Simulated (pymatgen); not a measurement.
# Site occupancy in a powder pattern: Si for Ge in Ba₇Al₄Ge₉

Ba₇Al₄Ge₉ in the orthorhombic space group Fmm2; a = 10.418 Å, b = 25.821 Å and c = 8.717 Å (computed by DFT). Kinematic patterns for X-rays of 0.6887 Å, with 5 %, 20 % and 40 % of the Ge atoms replaced at random by Si. Each pattern is scaled to its strongest line.

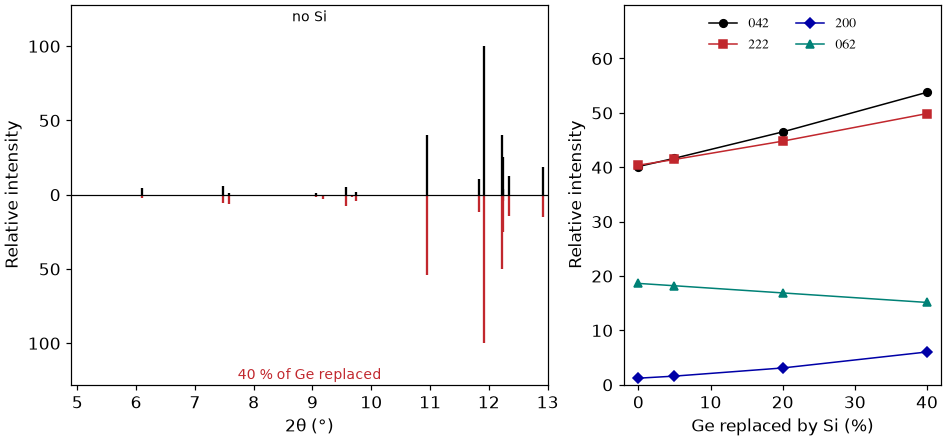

(042) at 10.94° changes most, from 40 % of the strongest line to 54 %. Si has 14 electrons, Ge 32, so the site scatters X-rays less strongly, and lines in which it adds to or cancels the other atoms grow or fade. The cell was kept fixed, so the lines stay where they are; in a real solid solution the lattice constants would change too and shift them. The structure is taken as given: this run doesn't tell whether it is the form that the compound takes at room conditions.

Run times and hardware (pymatgen, X-ray powder pattern, Ba7Al4Ge9): 4 runs, 2.6 to 2.7 s each, on 1 thread of Arm Neoverse N1, shared host.
